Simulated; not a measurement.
# AlN (P6_3mc): Ge_Al, q = 0, part 2 of 2

How does the lattice of AlN (P6_3mc) respond to Ge_Al at charge 0, and which states lie at the filling edge? The model is a cell of 72 host atoms with 1 Al taken out and 1 Ge put in.

Plane-wave PAW DFT, r2SCAN and HSE06; relaxation and single points of a defect supercell.

So far: Set-up; Geometry, r2SCAN.

## (2) Geometry, r2SCAN (continued)

Level of this step: plane-wave PAW DFT, r2SCAN; relaxation of all atoms of a supercell; PAW set soft_1.

The steps of the relaxation:

| step | energy less that of the first step (eV) | largest force component (eV/Å) |
| --- | --- | --- |
| 1 | 0.0000 | 2.2059 |
| 2 | -1.6481 | 1.7157 |
| 3 | -2.3608 | 1.2945 |
| 4 | -2.5215 | 0.3493 |
| 5 | -2.5463 | 0.1335 |
| 6 | -2.5487 | 0.0657 |
| 7 | -2.5456 | 0.2714 |
| 8 | -2.5496 | 0.0246 |
| 9 | -2.5497 | 0.0329 |
| 10 | -2.5498 | 0.0036 |

Relaxation step 7 was tried and not accepted.

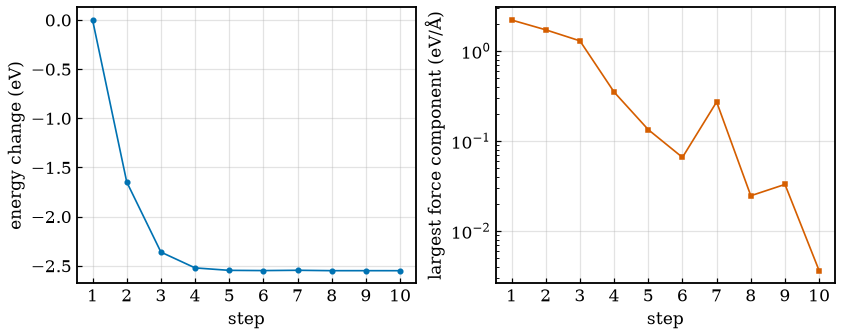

Energy and largest force along the relaxation.

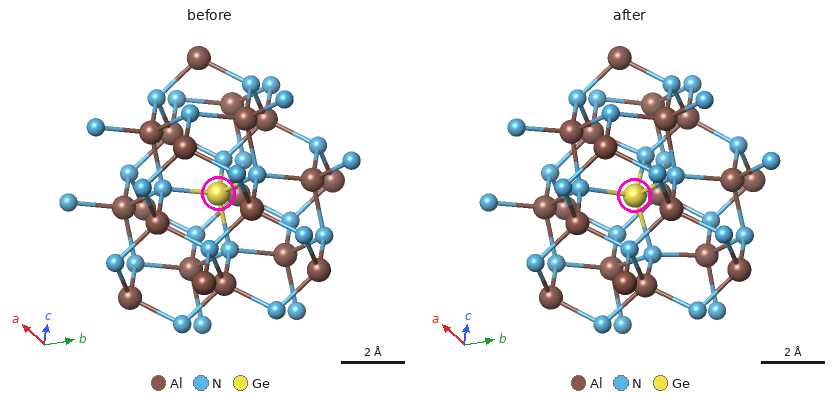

Before and after: the atoms that start within 5 Å of the centre. Ge34, which moves most, is ringed if it is among them.

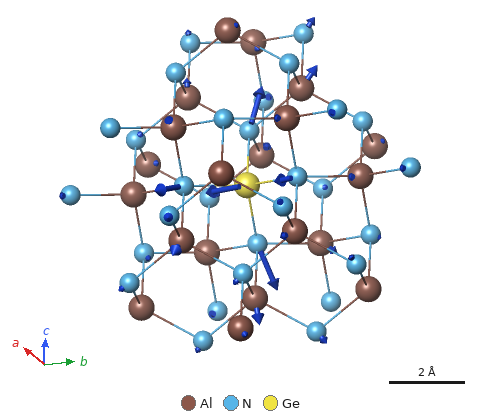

Displacements in the relaxation from the typed sites near the centre, exaggerated, the mean shift taken out; the longest in the cell stands for 0.19 Å.

The atoms that moved most (Å, from the sites as typed, ahead of the random displacement, the mean shift of all atoms taken out):

```
atom      dx      dy      dz  length
Ge34  -0.004  -0.183   0.060   0.193
 N11  -0.141  -0.024  -0.102   0.175
 N40   0.005   0.053   0.166   0.174
 N35   0.129  -0.017  -0.097   0.162
 N43  -0.002  -0.094   0.028   0.099
 Al9  -0.028  -0.005  -0.067   0.073
Al45   0.001   0.053   0.050   0.073
Al33   0.027  -0.004  -0.065   0.071
```

The largest force component ends at 0.0036 eV/Å, within the tolerance of 0.02 eV/Å. The energy fell by 2.55 eV, counted from the randomly displaced start.

Neighbours of Ge34 at the end:

```
atom  distance (Å)
 N43         1.983
 N35         1.983
 N11         1.991
 N40         2.019
 Al2         2.939
Al26         2.942
Al13         3.000
Al37         3.007
```

## (3) Relaxing the atoms, HSE06

A change of functional changes the forces, most of all where a carrier localises, so the structure is relaxed again under HSE06.

Input file q0_M1.hrelax/input.yaml:

```yaml
crystal:
  checkpoint: "../q0_M1.relax.run"
  host: checkpoint
basis:
  ecutwfc: 420
  xc_grid: 2
hamiltonian:
  xc: hse06
  pseudopotentials: { kind: paw, paw: { folder: soft_1 } }
kpoints:
  mp_grid: { grid: [1, 1, 1], shift: [0.25, 0.25, 0.25] }
magnetization:
  spin_polarized: true
  initial_magnetization: 1
  spin_locking: { lock_magnetization: hard }
scf:
  occupations: { method: fixed }
  max_iter: 60
output:
  forces: true
  charged_corrections:
    epsilon: [4.49, 4.49, 4.72]
    static_epsilon: [8.15, 8.15, 9.65]
    defect_position: [0.444444, 0.555556, 0.499602]
relax:
  f_tol: 0.03
  max_steps: 40
  escape_saddle: false
checkpoint:
  write: "../q0_M1.hrelax.run"
  compress: false
  write_wavefunctions: true
  write_every: 100000
```

Run with:

```sh
> dft run input.yaml --threads 8 --pin off --max-ram 18841MiB --backend cpu --events-out ev --progress --plain --runs-dir out
```

Numbers of over 12 decimals in the logs are rounded to 6 here.

The log of the run:

```text
[...]
Warning: kpoints.mp_grid.shift: disabling space-group detection — at a shift other than 0 and half a step a hybrid functional's run that is held to the crystal's symmetry can end above its lowest state, and by default nothing tells of it, so the full k-mesh [...]
crystal.checkpoint: the structure is that of <dir>, a `relax` run, at its step 10: its result, under r2scan at a charge of 0 e; 72 atoms read, 0 with a starting moment; this deck's functional is hse06; no density is read with it (checkpoint.read); [...]
exact exchange: scf.exx.singularity resolves to wigner_seitz, which cuts the screened interaction at the faces of the exchange supercell's Wigner-Seitz cell, so that each pair interacts once, at the shortest of its separations (the periodic images that this [...]
[...]
davidson cushion auto → on  (no smearing: the cushion is to keep the highest requested band from converging to the state above it; pin scf.eigensolver.cushion to override)
Crystal: 72 atoms, lattice volume = 748.907 Å³
Basis set: ecut = 420 eV, 14685 PW (Γ), exchange–correlation on 128×128×144 points (8 copies of the dense FFT grid, shifted against one another)
Bands: 222, of which v1, the nominal top of the filled ones, is band 150 counted from 1 (149 counted from 0)
Symmetry: 1 space group operations
k-points: 1
[...]
Starting moments: Σ|m| = 1 μB on 72 of 72 sites
[...]
SCF iter  14: F=-37026.383815 eV  HF=-37026.383815 eV  |F-HF|=6.13e-9  |Δ(HF+E_count)|=  5.97e-10  Δρ=8.84e-7 (↑8.22e-7 ↓8.84e-7)  dr2=1.30e-8  dr2_m=2.17e-9  M=1.000 μB ∫|m|=1.108 μB  ethr=3.47e-11  ⟨swp⟩=4.0  Hψ=1260  notcnv=0
SCF 1 converged in 14 iterations: F = -37026.383815 eV  dr2 = 1.30e-8
[...]
Starting moments: Σ|m| = 1 μB on 72 of 72 sites; this step starts from the density that it was given
[...]
Exchange kernel: α = 0.2500, screened, ω = 0.2079 Å⁻¹, Wigner–Seitz truncation, v(0) = 858.6100 eV·Å³, q-mesh 1×1×1, nearest image of the exchange supercell L = 9.32 Å, pair-density grid 45×45×48, without the augmentation charges, whose exchange is taken in [...]
Frozen-core exchange: fock
[...]
SCF iter   6: F=-37043.629338 eV  HF=-37043.629343 eV  |F-HF|=4.69e-6  |Δ(HF+E_count)|=   1.67e-5  Δρ=2.08e-5 (↑2.08e-5 ↓1.82e-5)  dr2=7.43e-6  dr2_m=1.22e-6  M=1.000 μB ∫|m|=1.152 μB  ethr=1.91e-8  ⟨swp⟩=4.0  Hψ=1159  notcnv=0
SCF 2 stopped early in 6 iterations: F = -37043.629338 eV  dr2 = 7.43e-6
  Residual-converged pass: ⟨swp⟩=3.0  Hψ=1132  notcnv=0  max |occ|·‖R‖ = 4.4e-6 eV (tolerance 6.7e-6 eV)  dr2=7.42e-6  dr2_m=1.24e-6  dr2_onsite=6.25e-7  max |Δocc| = 0.0e0
hybrid outer 1: dexx = +1.137e-1 eV, tail = 1.12e-4 eV
SCF iter   1: F=—  HF=-37043.628978 eV  |F-HF|=—  |Δ(HF+E_count)|=         —  Δρ=1.89e-5 (↑1.89e-5 ↓1.52e-5)  dr2=6.17e-6  dr2_m=5.91e-7  M=1.000 μB ∫|m|=1.153 μB  β_m=0.30  ethr=1.88e-7  ⟨swp⟩=3.0  Hψ=1061  notcnv=0
[...]
SCF iter   4: F=-37043.628980 eV  HF=-37043.628980 eV  |F-HF|=3.78e-8  |Δ(HF+E_count)|=   2.72e-7  Δρ=3.79e-6 (↑3.79e-6 ↓2.51e-6)  dr2=4.89e-8  dr2_m=4.08e-8  M=1.000 μB ∫|m|=1.153 μB  ethr=2.81e-10  ⟨swp⟩=5.0  Hψ=1043  notcnv=0  defer=2
SCF 3 converged in 4 iterations: F = -37043.628980 eV  dr2 = 4.89e-8
[...]
hybrid outer 2: dexx = +3.488e-6 eV, tail = 2.42e-7 eV, Δε = 3.96e-3 eV (about 2.37e-4 eV left of the loop's levels), ΔF = 5.22e-3 eV/Å (tail 1.11e-3)
this state was not tested for a lower state beside it, because the functional holds exact exchange (a hybrid, or Hartree-Fock), whose exchange loop this test does not read (fock_operator); [...]
relax step   1: F+E_penalty+E_count = -37043.62897987 eV  Δ(F+E_penalty+E_count) = +0.000e0 eV  max|allowed force component| = 1.129e-1 eV/Å  Δτ_max = 0.0000 Å  (24 SCF iters, accepted)
[...]
relax step   2: F+E_penalty+E_count = -37043.63019006 eV  Δ(F+E_penalty+E_count) = -1.210e-3 eV  max|allowed force component| = 6.924e-2 eV/Å  Δτ_max = 0.0043 Å  (8 SCF iters, accepted)
[...]
relax step   3: F+E_penalty+E_count = -37043.63128020 eV  Δ(F+E_penalty+E_count) = -1.090e-3 eV  max|allowed force component| = 2.623e-2 eV/Å  Δτ_max = 0.0075 Å  (10 SCF iters, accepted)
hybrid SCF converged: 2 outer / 10 inner (+0 warm-up), last move |dexx| = 6.99e-7 eV, tail = 5.68e-8 eV
Magnetization: 1.0000 μB (150.0000 up, 149.0000 down)
Absolute magnetization: 1.1267 μB (∫|ρ↑−ρ↓|, with the PAW one-centre terms)
[...]
Per-site moments (μB) at R_I (Å): [(0.000251353, 0.776901), (0.00083532, 0.779016), (0.00759192, 0.776789), [... 69 left out ...]
Free energy (F): -37043.631280 eV
[...]
Internal energy: -37043.631280 eV  (E = F + TS)
E sigma→0 (E₀):  -37043.631280 eV
Fermi energy:    10.559375 (↑ 10.559375, ↓ 6.129058) eV
[...]
--- Forces (eV/Å), atoms counted from 1 ---
  atom   1  Al     0.00020240    -0.00125968     0.00404448
  atom   2  Al     0.02117942     0.00457136     0.00673280
  [... 8 atoms left out ...]
  atom  11  N     -0.00678991     0.01354292    -0.00343044
  [... 22 atoms left out ...]
  atom  34  Ge    -0.00005775    -0.02621168     0.00937886
  atom  35  N      0.01039031     0.01256438    -0.00621383
  atom  36  N     -0.00053739    -0.00046861    -0.01182082
  [... 3 atoms left out ...]
  atom  40  N     -0.00102637     0.00505367    -0.00840588
  atom  41  Al    -0.00029077    -0.00438858     0.00661893
  atom  42  Al    -0.00037418    -0.00362120    -0.00094990
  atom  43  N      0.00031245     0.01024623    -0.00200898
  [... 22 atoms left out ...]
  atom  66  Al     0.00203308    -0.00323119    -0.00027812
  [... 6 atoms left out ...]
  max |Σ_I F_I| component: 1.11e-3 eV/Å
--- Band table (eV) ---
[...]
guard bands above this table: 21 of the run's 222 bands. The solve was not asked for them (output.publish_guard_bands: true or output.eigenvalues: true publishes all)
--- Relaxed structure (3 steps of the walk, 3 accepted, 0 SCFs on fresh bases) ---
  F+E_penalty+E_count = -37043.63128020 eV   max|allowed force component| = 2.623e-2 eV/Å
  atoms:
    - { symbol: Al, position: [0.223078, 0.111913, 0.249332] }
    - { symbol: Al, position: [0.112822, 0.223841, 0.500216] }
    [... 8 atoms left out ...]
    - { symbol: N, position: [0.207261, 0.442494, 0.431058] }
    [... 22 atoms left out ...]
    - { symbol: Ge, position: [0.432934, 0.532577, 0.506286] }
    - { symbol: N, position: [0.568574, 0.443265, 0.431461] }
    - { symbol: N, position: [0.443974, 0.553351, 0.189368] }
    [... 3 atoms left out ...]
    - { symbol: N, position: [0.448864, 0.562530, 0.706440] }
    - { symbol: Al, position: [0.554013, 0.773737, 0.250537] }
    - { symbol: Al, position: [0.443383, 0.886081, 0.501234] }
    - { symbol: N, position: [0.549416, 0.765211, 0.444166] }
    [... 22 atoms left out ...]
    - { symbol: Al, position: [0.776825, 0.885989, 0.501283] }
    [... 6 atoms left out ...]
```

Wall time 7.7 min (8 threads of Arm Neoverse V1, shared host); peak memory 3.3 GiB; 59 min of CPU time.

Step by step:

```csv
step,energy less that of the first step (eV),largest force component (eV/Å)
1,0.0000,0.1129
2,-0.0012,0.0692
3,-0.0023,0.0262
```

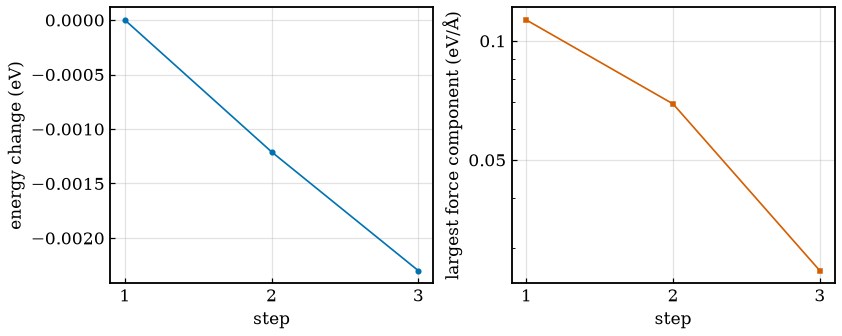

Energy and largest force along the relaxation.

The atoms that moved most (Å):

| atom | dx | dy | dz | length |
| --- | --- | --- | --- | --- |
| N40 | 0.000 | 0.001 | -0.012 | 0.012 |
| N43 | -0.001 | -0.010 | 0.004 | 0.010 |
| N11 | 0.006 | 0.006 | 0.003 | 0.009 |
| N35 | -0.006 | 0.005 | 0.002 | 0.008 |

The largest force component ends at 0.0262 eV/Å, within the tolerance of 0.03 eV/Å. The energy fell by 0.00 eV.

Neighbours of Ge34 at the end:

| atom | distance (Å) |
| --- | --- |
| N35 | 1.974 |
| N43 | 1.977 |
| N11 | 1.981 |
| N40 | 2.007 |
| Al2 | 2.932 |
| Al26 | 2.936 |
| Al13 | 2.997 |
| Al37 | 3.004 |

## (4) Single point on the relaxed structure

This run also reports how far each state near the gap is spread, and the spin density at the nuclei.

Input file q0_M1.hyb/input.yaml:

```yaml
crystal:
  checkpoint: "../q0_M1.hrelax.run"
  host: checkpoint
basis:
  ecutwfc: 420
  xc_grid: 2
hamiltonian:
  xc: hse06
  pseudopotentials: { kind: paw, paw: { folder: soft_1 } }
kpoints:
  mp_grid: { grid: [1, 1, 1], shift: [0.25, 0.25, 0.25] }
magnetization:
  spin_polarized: true
  initial_magnetization: 1
  spin_locking: { lock_magnetization: hard }
scf:
  occupations: { method: fixed }
  max_iter: 60
output:
  forces: true
  charged_corrections:
    epsilon: [4.49, 4.49, 4.72]
    static_epsilon: [8.15, 8.15, 9.65]
    defect_position: [0.444444, 0.555556, 0.499602]
  eigenvalues: true
  eigenstates: { localisation: true }
  populations: true
  efg: {}
  write_density: true
  write_potential: true
  volumetric_format: npy
checkpoint:
  read: "../q0_M1.hrelax.run"
  write: "../q0_M1.hyb.run"
  compress: false
  write_wavefunctions: false
  write_every: 100000
```

The log of the run:

```text
[...]
Crystal: 72 atoms, lattice volume = 748.907 Å³
Basis set: ecut = 420 eV, 14685 PW (Γ), exchange–correlation on 128×128×144 points (8 copies of the dense FFT grid, shifted against one another)
Bands: 222, of which v1, the nominal top of the filled ones, is band 150 counted from 1 (149 counted from 0)
Symmetry: 1 space group operations
k-points: 1
[...]
Stability of the state it starts from, as read at its close in the collinear treatment: not read, because the functional holds exact exchange (a hybrid, or Hartree-Fock), whose exchange loop this test does not read (fock_operator); its run was given moments
[...]
Frozen-core exchange: fock
[...]
atom  42  Al V_zz =    +0.636815   η = 0.0627   by run symmetry: not_imposed
[...]
atom  43  N  V_zz =    +3.832190   η = 0.0582   by run symmetry: not_imposed
[...]
atom  66  Al V_zz =    +0.577771   η = 0.8815   by run symmetry: not_imposed
[...]
--- Band table (eV) ---
[...]
--- Löwdin populations: 72 sites ---
  site symbol       q [e]    m [muB]
     0     Al      1.8839     0.0006
     1     Al      1.9124     0.0292
  [... 8 atoms left out ...]
    10      N      5.9733     0.1628
  [... 22 atoms left out ...]
    33     Ge     13.0676     0.2985
    34      N      5.9724     0.1553
    35      N      6.0510    -0.0002
  [... 3 atoms left out ...]
    39      N      5.9746     0.1435
    40     Al      1.8908     0.0014
    41     Al      1.8903     0.0012
    42      N      5.9410    -0.0055
  [... 22 atoms left out ...]
    65     Al      1.8917    -0.0001
  [... 6 atoms left out ...]
  spilling = 0.008151 (of n_electrons = 299.000000)
[key lines of the parts left out:]
Magnetization: 1.0000 μB (150.0000 up, 149.0000 down)
Free energy (F): -37043.631280 eV
Fermi energy:    10.559392 (↑ 10.559392, ↓ 6.129052) eV
```

Run time: 2.2 min. Hardware: 8 threads; peak memory 2.9 GiB; 16 min of CPU time.

In the SCF lines HF is the Harris–Foulkes energy and dr2 the Hartree energy of the density residual, in eV; the loop may stop once dr2 is under the threshold and the program's other checks hold. Hψ counts applications of the Hamiltonian.

States next to the filling edge at the first k-point, on the run's own zero (eigenstates.tsv). The participation number counts the atoms that a state is spread over, of 72; bands count from 0.

```
spin  band  energy (eV)  occupation  participation  largest share on  share
down   143        5.758        1.00           44.5               N52   0.04
down   144        5.774        1.00           44.1               N11   0.04
down   145        5.954        1.00           45.7               N35   0.04
down   146        5.981        1.00           37.9               N27   0.04
down   147        5.998        1.00           37.4                N4   0.05
down   148        6.129        1.00           46.5               N40   0.03
down   149       12.224        0.00           10.5              Ge34   0.23
down   150       12.899        0.00           46.9              Ge34   0.08
down   151       13.031        0.00           60.5              Ge34   0.04
down   152       13.198        0.00           63.6              Ge34   0.04
down   153       13.247        0.00           64.5              Ge34   0.03
  up   144        5.750        1.00           43.8               N55   0.04
  up   145        5.925        1.00           46.1               N20   0.03
  up   146        5.965        1.00           38.4               N36   0.05
  up   147        5.972        1.00           37.7               N27   0.04
  up   148        6.106        1.00           46.5               N27   0.03
  up   149       10.559        1.00            7.2              Ge34   0.28
  up   150       12.706        0.00           27.9              Ge34   0.13
  up   151       12.982        0.00           56.8              Ge34   0.05
  up   152       13.149        0.00           61.5              Ge34   0.04
  up   153       13.192        0.00           63.0              Ge34   0.04
  up   154       13.329        0.00           66.6              Al50   0.03
```

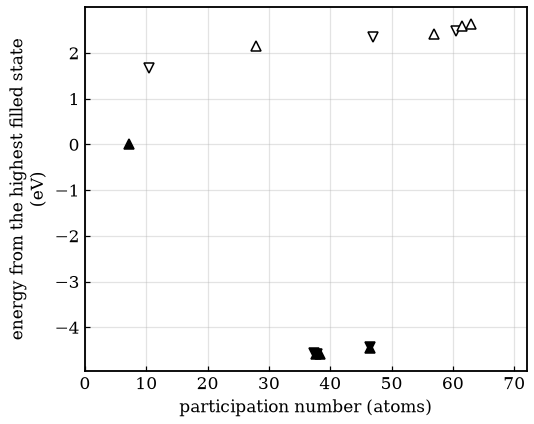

States next to the filling edge at the first k-point: energy against spread. Filled marks are occupied, open marks empty; triangles up and down are the spins.

Under HSE06 at one point at (¼, ¼, ¼), the highest filled state is spin up, spread over 7 of 72 atoms, and the lowest empty one, 1.66 eV above it, is spin down, spread over 10 of 72 atoms.

Valence electrons by atom (Löwdin), nearest atoms first, with the excess over far atoms of the same element, which can also hold differences between inequivalent host sites (the log counts sites from 0):

| atom | distance from the centre (Å) | electrons | excess |
| --- | --- | --- | --- |
| Ge34 | 0.20 | 13.068 | - |
| N43 | 1.78 | 5.941 | -0.107 |
| N35 | 2.03 | 5.972 | -0.076 |
| N11 | 2.03 | 5.973 | -0.075 |
| N40 | 2.06 | 5.975 | -0.074 |
| Al41 | 3.04 | 1.891 | 0.004 |
| Al42 | 3.09 | 1.890 | 0.004 |
| Al66 | 3.09 | 1.892 | 0.005 |

The largest moments in the atoms' spheres: N11 0.13, N35 0.12, N40 0.11, Ge34 0.10, N59 0.01, N47 0.01 μB.

Contact couplings A = (2/3) μ0 ge μB gN μN ρs / (2S h), for each element's most abundant magnetic isotope:

```
atom  isotope  distance from the centre (Å)  contact spin density (e/Å³)  A (MHz)
Ge34     73Ge                          0.20                         25.6   -593.4
 N40      14N                          2.06                         1.51     72.4
 N11      14N                          2.03                         1.51     72.3
 N35      14N                          2.03                         1.48     71.0
Al45     27Al                          3.15                       0.0768     13.3
Al26     27Al                          3.09                      -0.0593    -10.2
 Al2     27Al                          3.09                      -0.0504     -8.7
Al53     27Al                          5.35                       0.0455      7.9
Al29     27Al                          5.36                       0.0440      7.6
Al37     27Al                          3.11                      -0.0421     -7.3
```

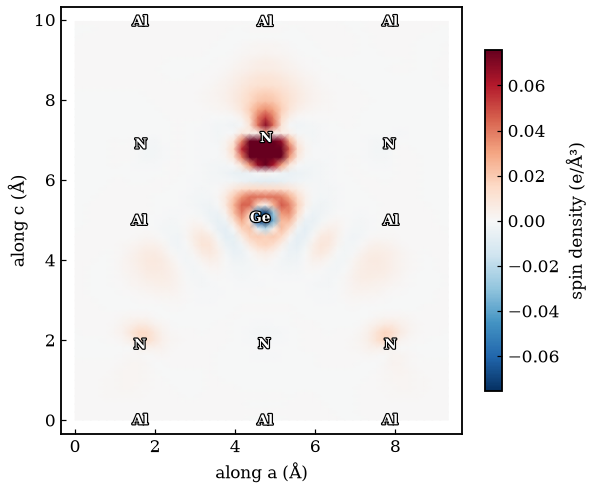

Spin density in the ac plane at fractional y = 0.556, through the centre, with atoms of Al and N and Ge within 0.45 Å of it.

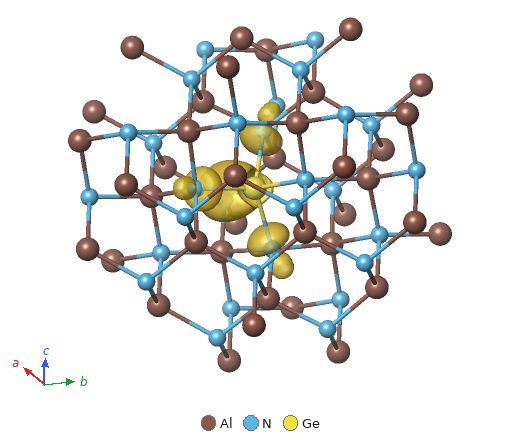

Surfaces of spin density = ±0.043 e/Å³, which hold about 50 % of the integral of its size. The two colours are the two signs. Atoms within 5.5 Å of the centre are drawn.

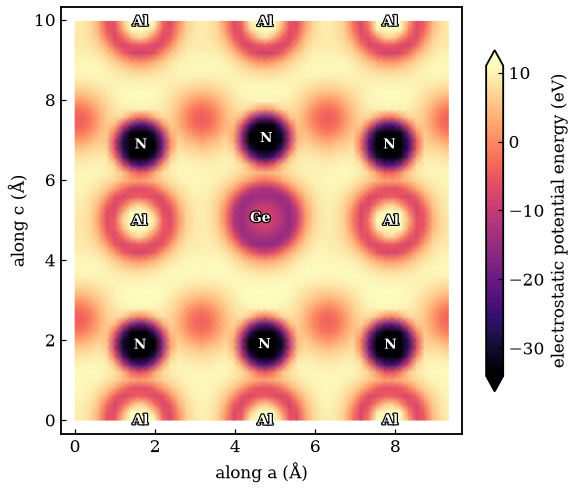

Electrostatic potential energy in the ac plane at fractional y = 0.556, through the centre, with atoms of Al and N and Ge within 0.45 Å of it. With pseudopotentials it is smooth inside the atoms' cores, unlike the true potential.

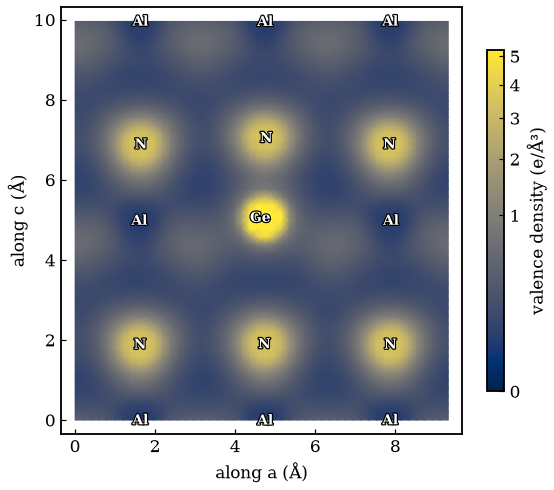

Valence density in the ac plane at fractional y = 0.556, through the centre, with atoms of Al and N and Ge within 0.45 Å of it. It is the smooth field of the valence electrons, not physical close to the nuclei. The colour scale is stretched toward low values.

## (5) What came out

```yaml
charge: 0
total_moment: 1.00 μB, locked in the input
energy_gained_in_the_first_finished_relaxation_of_this_state_as_set_up: 2.55 eV, from the randomly displaced start
largest_displacement_from_the_ideal_sites_hse06: 0.20 Å, counted against the far atoms
neighbours_of_ge34_hse06: N 1.97, N 1.98, N 1.98, N 2.01, Al 2.93, Al 2.94 Å
move_of_ge34_off_its_site: 0.20 Å
highest_filled_state_at_the_first_k_point: spin up, spread over 7 of 72 atoms
lowest_empty_state_at_the_first_k_point: 1.66 eV above it, spin down, spread over 10 of 72 atoms
largest_moment_in_an_atom_s_sphere: 0.13 μB on N11, 2.0 Å from the centre; 2 others come within a tenth of that
largest_contact_hyperfine_coupling: -593 MHz (73Ge, Ge34)
```

At charge 0 the cell relaxes by 2.55 eV from its start (a figure that depends in part on that start) in its first finished relaxation; after the last one (HSE06) atoms stand up to 0.20 Å from the ideal sites; at the first k-point the highest filled state is spread over 7 of 72 atoms and the lowest empty one lies 1.66 eV above it. The energy fell by 2.550 eV from the randomly displaced start; against the sites as typed, Ge34 ends farthest off, by 0.19 Å, once the mean shift is taken out. Under HSE06, from the first step to the last the energy fell by 0.002 eV, and the largest move was 0.012 Å (N40). Keep in mind: one k-point off the zone centre stands for the whole zone.

[Logs are printed without paths, hosts, clocks, repeated set-up lines and the standing remarks that a program may print on its own settings, such as how far it seeks lower states.]

[Hosts, paths, dates, database ids (printed as entryN), source tags and the programs' standing remarks are cut or masked in the printed files.]

[A defect's name tells the site on which it was built; relaxed atoms can leave that site.]

[For some hosts the program warned that the k-mesh of the response run may be too coarse for force constants and the static dielectric constant; such warnings are not shown here.]
